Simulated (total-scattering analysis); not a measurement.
# Isotope substitution in liquid CuAu₃

500 atoms of liquid CuAu₃ at 1560 K were simulated by classical molecular dynamics, EAM universal-3 functions (Foiles, Baskes and Daw, Phys. Rev. B 33, 7983 (1986)). The density is 15.39 g/cm³. All curves are averages over 5.2 ps. F(Q) was worked out twice from the same atoms, with all Cu as ⁶⁵Cu and as ⁶³Cu.

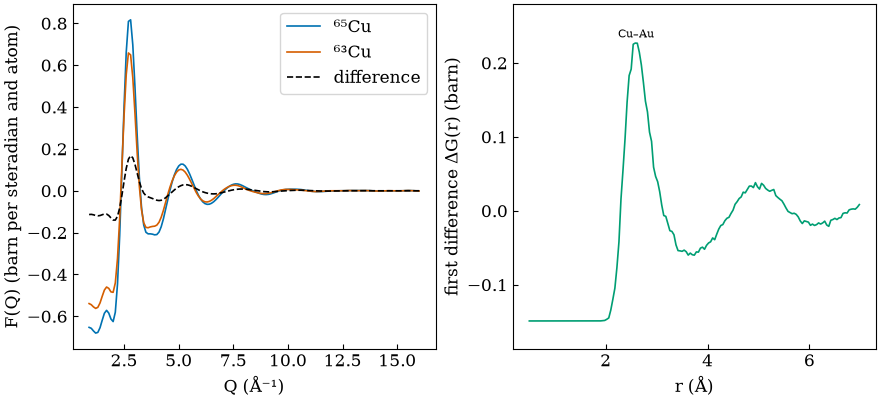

⁶⁵Cu scatters neutrons with a length of 10.20 fm, ⁶³Cu with 6.48 fm. All other atoms scatter as before, so in the difference of the two F(Q) every pair without Cu cancels. What is left weighs Cu–Au with 74 % and Cu–Cu with 26 %. The right panel shows the same difference by distance, taken straight from the pair functions: a peak at 2.60 Å for Cu–Au.

The run (LAMMPS, dynamics of 29056 steps in all, CuAu3, 500 atoms) took 18 s on 1 thread of Arm Neoverse V1, shared host.
